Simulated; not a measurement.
## Single-point calculation, with input and output: GaN

The run: single-point calculation of GaN (C222₁, 4 atoms in the cell). Method and program: DFT PBE, scalar-relativistic, plane waves, PAW, PAW set soft_1, no spin polarisation.

The structure derives from a Materials Project entry. Figures and captions count atoms from 1; the log counts them from 0 in places.

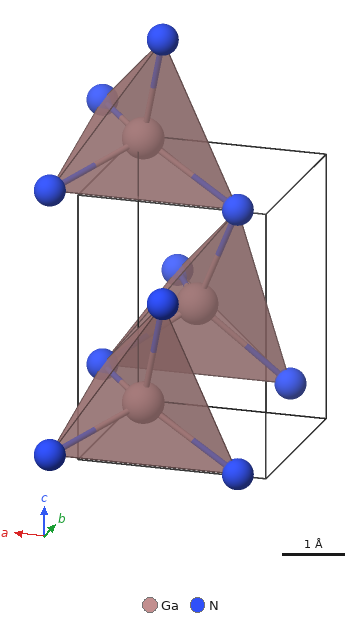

The structure (polyhedral view of the cell of the calculation, seen at an oblique angle; polyhedra are completed across the faces of the cell).

## Input file
```yaml
crystal:
  lattice:
    - [0.0, -2.2743528144, -2.2743528144]
    - [0.0, 2.2743528144, -2.2743528144]
    - [4.5487056288, 0.0, 0.0]
  atoms:
    - { symbol: Ga, position: [0.539351854, 0.539351854, 0.5] }
    - { symbol: Ga, position: [-0.039351854, -0.039351854, 0.0] }
    - { symbol: "N", position: [0.0224451432, 0.4775548568, 0.25] }
    - { symbol: "N", position: [0.4775548568, 0.0224451432, 0.75] }
basis:
  ecutwfc: 520.0
kpoints:
  mp_grid: { grid: [8, 8, 6] }
hamiltonian:
  xc: pbe
  pseudopotentials: { kind: paw, paw: { folder: soft_1 } }
scf:
  occupations: { method: gaussian, width: 0.05 }
output:
  forces: true
  stress: true
  eigenvalues: true
  write_density: true
  write_potential: true
  elf: true
  volumetric_format: npy
```

Launch command:
```bash
dft run input.yaml --threads 1 --pin off --max-ram 2048MiB --backend cpu --events-out ev --progress --plain --runs-dir out
```

## Log
```
Engine: dft, aarch64-unknown-linux-gnu
Pseudopotentials: kind: paw
Pseudopotential: Ga, paw, valence charge 13, recommended cutoff 420 eV (normal), [file]
Pseudopotential: N, paw, valence charge 5, recommended cutoff 420 eV (normal), [file]
Functional definition: PBE
  parameter kappa = 0.804
  parameter beta = 0.06672455060314922
  exchange = pbe_x(kappa = kappa, mu = beta*pi^2/3)
  correlation = pbe_c(beta = beta)
Crystal: 4 atoms, lattice volume = 47.058 Å³
Basis set: ecut = 520 eV, 1245 PW (Γ), exchange–correlation on 48×48×72 points (8 copies of the dense FFT grid, shifted against one another)
Bands: 22, of which v1, the nominal top of the filled ones, is band 18 counted from 1 (17 counted from 0)
Symmetry: 4 space group operations
Space group: C2221 (ITA 20), of the structure as read, at distance tolerance 3.6e-5 Å
k-points: 84 of 384 (time reversal used)
Non-local potential: Ga, projectors of the file, l = 0: 2, l = 1: 2, l = 2: 3, l = 3: 1
Non-local potential: N, projectors of the file, l = 0: 2, l = 1: 2, l = 2: 1
PAW form: soft (Blöchl's): semilocal exchange-correlation on the pseudo side does not see the compensation charge
PAW one-centre angular grid: Ga, 590 points (default); XC on 64 Gauss nodes
PAW one-centre angular grid: N, 110 points (default); XC on 64 Gauss nodes
Initial density: superposition of atomic densities (chi_scale 0.1, normalization cell, long waves kept (reshape's long-wave potential 0.00 eV rms))
Initial wavefunctions: pseudopotential atomic-orbital guess
Functional: x = pbe(κ = 0.804, μ = 0.2195149727645171), c = pbe(β = 0.06672455060314922)
SCF iter   1: F=—  HF=-8336.769653 eV  |F-HF|=—  |Δ(HF+E_count)|=         —  Δρ=1.07e-1  dr2=4.64e0  ethr=3.10e-3  ⟨swp⟩=4.6  Hψ=7356  notcnv=0
preconditioner: auto → none  [insulator: Δε(μ)=2.202 eV  Ē_g=16.503 eV  σ=0.050 eV  W_gap=1.00  n_scr=14 (ndim 8)  ℏωp=32.5 eV  f_vac=0.000  D(μ)=0.00/eV (n_scr^D=0)  ε∞_Penn≈4.9]
SCF iter   2: F=—  HF=-8335.608380 eV  |F-HF|=—  |Δ(HF+E_count)|=    1.16e0  Δρ=3.73e-2  dr2=3.81e-1  ethr=3.10e-3  ⟨swp⟩=2.1  Hψ=4348  notcnv=0
SCF iter   3: F=—  HF=-8335.542318 eV  |F-HF|=—  |Δ(HF+E_count)|=   6.61e-2  Δρ=1.15e-2  dr2=2.37e-2  ethr=1.06e-3  ⟨swp⟩=2.4  Hψ=2953  notcnv=0
SCF iter   4: F=—  HF=-8335.541376 eV  |F-HF|=—  |Δ(HF+E_count)|=   9.41e-4  Δρ=2.54e-3  dr2=2.21e-3  ethr=6.60e-5  ⟨swp⟩=2.0  Hψ=3678  notcnv=0
SCF iter   5: F=—  HF=-8335.538806 eV  |F-HF|=—  |Δ(HF+E_count)|=   2.57e-3  Δρ=2.91e-4  dr2=1.57e-5  ethr=6.15e-6  ⟨swp⟩=2.0  Hψ=3689  notcnv=0
SCF iter   6: F=—  HF=-8335.538755 eV  |F-HF|=—  |Δ(HF+E_count)|=   5.14e-5  Δρ=3.20e-5  dr2=3.23e-7  ethr=4.35e-8  ⟨swp⟩=2.3  Hψ=3161  notcnv=0
SCF iter   7: F=-8335.538755 eV  HF=-8335.538755 eV  |F-HF|=4.78e-10  |Δ(HF+E_count)|=   1.27e-7  Δρ=5.43e-6  dr2=1.21e-8  ethr=2.78e-10  ⟨swp⟩=9.0  Hψ=13743  notcnv=0
SCF 1 converged in 7 iterations: F = -8335.538755 eV  dr2 = 1.21e-8
  greatest PAW one-centre occupation: 0.995 electrons in one spin orbital (limit 2), on the Ga atom at site 1 (counted from 0), in its partial waves of l = 2
```

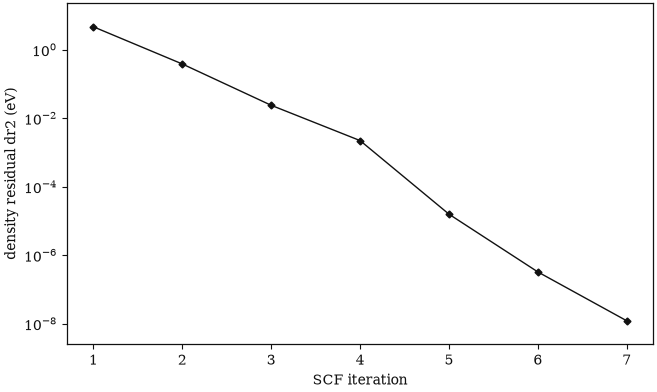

Convergence of the self-consistent field: density residual dr2 against the SCF iteration. The residual falls at every step.

```
SCF converged after 7 iterations
Free energy (F): -8335.538755 eV
Harris-Foulkes:  -8335.538755 eV  (|F-HF|=4.78e-10)
Internal energy: -8335.538755 eV  (E = F + TS)
E sigma→0 (E₀):  -8335.538755 eV
Fermi energy:    9.946032 eV
--- Per-component energies (eV) ---
  E_band       = -25.765481
  E_kinetic    = 478.507645
  E_local      = -2867.966270  (includes V_loc(G=0)·N_el)
  E_nonlocal   = -109.160162
  E_hartree    = 1802.652963
  E_xc         = -243.810759
  E_vxc        = -260.747668  (∫ρ·V_xc dr)
  E_paw        = -4248.728560  (= ΣΔE_a)
  E_vpaw       = -871.704146  (= ΣTr[D̂ρ^β])
  E_aug_tail   = -0.000023  (compensation charges beyond the density's cutoff)
  E_ewald      = -3147.033589
  E_smearing   = -0.000000  (= −TS)
  E_closure    = 0.000000  (closes the sum)
  Σ components = -8335.538755   (vs F -8335.538755, Δ=0.00e0)
--- Forces (eV/Å), atoms counted from 1 ---
  atom   1  Ga     0.00000000     0.00000000     1.50261730
  atom   2  Ga     0.00000000     0.00000000    -1.50261730
  atom   3  N      0.00000000     0.21356827    -0.00000000
  atom   4  N      0.00000000    -0.21356827     0.00000000
  max |Σ_I F_I| component: 2.17e-16 eV/Å
--- Stress (GPa, compression-positive) ---
        1.586411       0.000000       0.000000
        0.000000      -0.336803       0.000000
        0.000000       0.000000      -1.683109
  P = ⅓ Tr σ = -0.1445 GPa (-1.445 kbar)
--- Band table (eV; the first three rows and the last of 84) ---
  k-point 0: bands = ["-6.4976", "-5.5082", "-4.3065", "-4.2891", "-4.2850", "-4.2085", "-4.0269", "-4.0175", "-3.9981", "-3.9943", "-3.9532", "-2.3315", "3.2607", "6.6420", "6.7337", "9.1833", "9.2285", "9.2334", "10.6585", "12.3548", "15.7065", "18.8605"]
  k-point 1: bands = ["-6.4004", "-5.5362", "-4.2943", "-4.2656", "-4.2634", "-4.1933", "-4.0581", "-4.0261", "-4.0051", "-3.9871", "-3.9561", "-2.6244", "3.6605", "6.7841", "6.8639", "8.3574", "8.9729", "9.0245", "11.5663", "12.6143", "15.7821", "18.7894"]
  k-point 2: bands = ["-6.1467", "-5.6382", "-4.2548", "-4.2172", "-4.1820", "-4.1544", "-4.1208", "-4.0625", "-4.0037", "-3.9681", "-3.9644", "-3.2329", "4.6103", "6.9263", "7.2010", "7.3948", "8.4436", "8.5048", "12.8008", "13.2297", "15.9767", "17.5138"]
  k-point 83: bands = ["-5.5586", "-5.5586", "-4.1676", "-4.1676", "-4.1498", "-4.1498", "-4.0011", "-4.0011", "-3.9849", "-3.9849", "-2.0236", "-2.0236", "3.7057", "3.7057", "5.5880", "5.5880", "5.8194", "5.8194", "14.9750", "14.9750", "17.5425", "17.5425"]
```

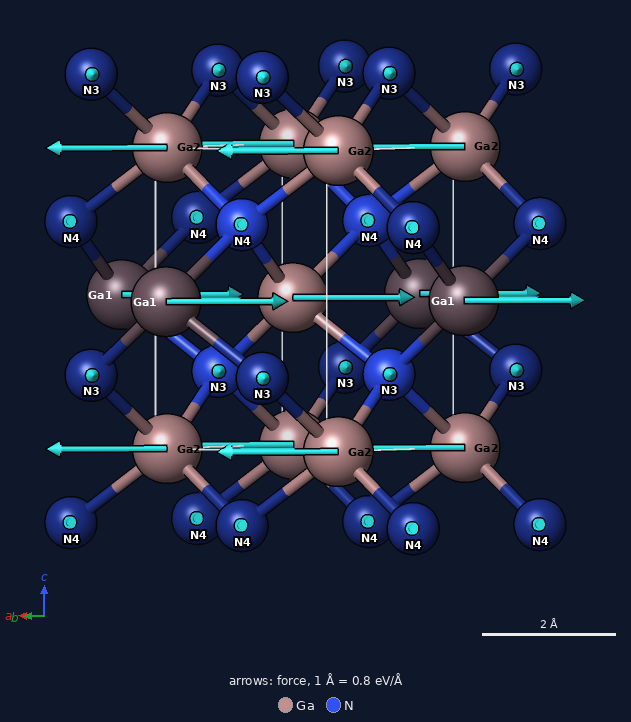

Forces on the atoms as teal arrows (ball-and-stick view of the cell of the calculation, seen at an oblique angle; neighbours outside the cell are drawn fainter; atoms are numbered from 1 in the order of the input). The largest act on Ga1, Ga2 (1.50 eV/Å). The geometry is not a stationary point of this energy.

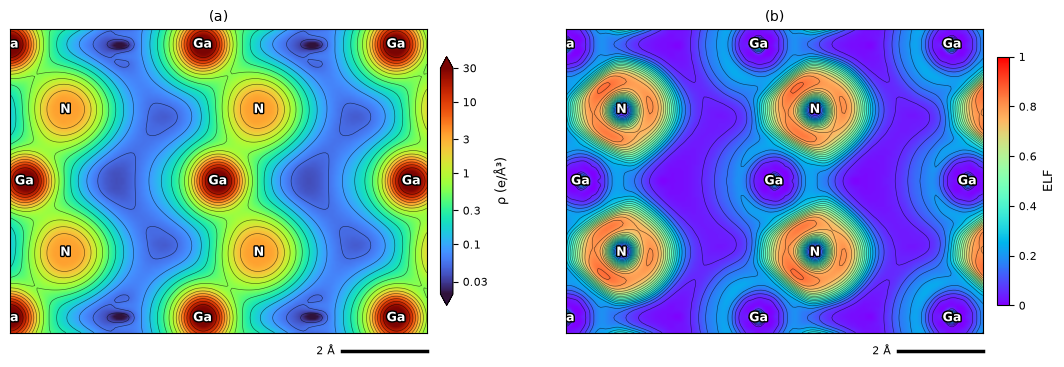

(a) valence electron density; (b) electron localisation function on the (101) plane of the conventional cell. The section cuts through Ga and N sites. Ga–N (1.94 Å): ρ is about 0.76 e/Å³ halfway; the ELF is about 0.50 at the midpoint. Ga–N (2.02 Å): ρ is about 0.63 e/Å³ halfway; the ELF is about 0.45 at the midpoint. Away from the nuclei the density in this plane falls to 0.01 e/Å³ at its lowest. The fields are those of the smooth PAW valence density.

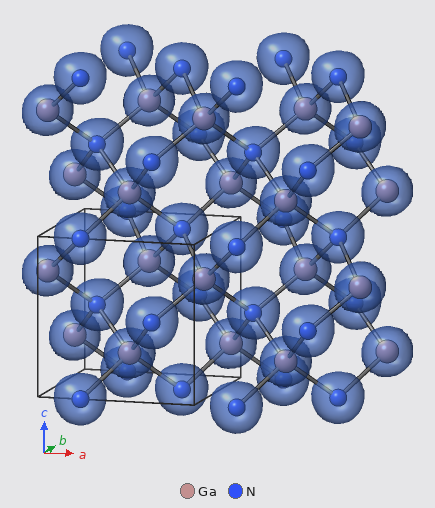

Isosurface of the valence pseudo-density at 1 e/Å³ (blue), seen slightly off an axis. Sticks mark near contacts. The outline is the cell set on symmetry axes. At this value the density breaks into separate islands; it holds about 70 % of the electrons treated as valence (semicore included). It is pinched off along the Ga–N (1.94 Å) and Ga–N (2.02 Å) contacts. On the grid the lowest density along these lines, outside the cores, is 0.73 e/Å³ (Ga–N, 1.94 Å) and 0.61 e/Å³ (Ga–N, 2.02 Å).

## Results in brief

| quantity | value |
| --- | --- |
| outcome | converged |
| space group (tolerance 0.01 Å) | C222₁ (20) |
| electrons treated | 36 |
| free energy | −8335.5388 eV |
| Fermi energy | 9.946 eV |
| gap on the k-point mesh | 1.43 eV |
| pressure | −0.14 GPa |
| largest force (length of the vector) | 1.503 eV/Å |
| hardware | 1 thread of Arm Neoverse N1, 98 GiB of memory available, shared host |
| wall time | 25 s |
| peak memory | 0.38 GiB |
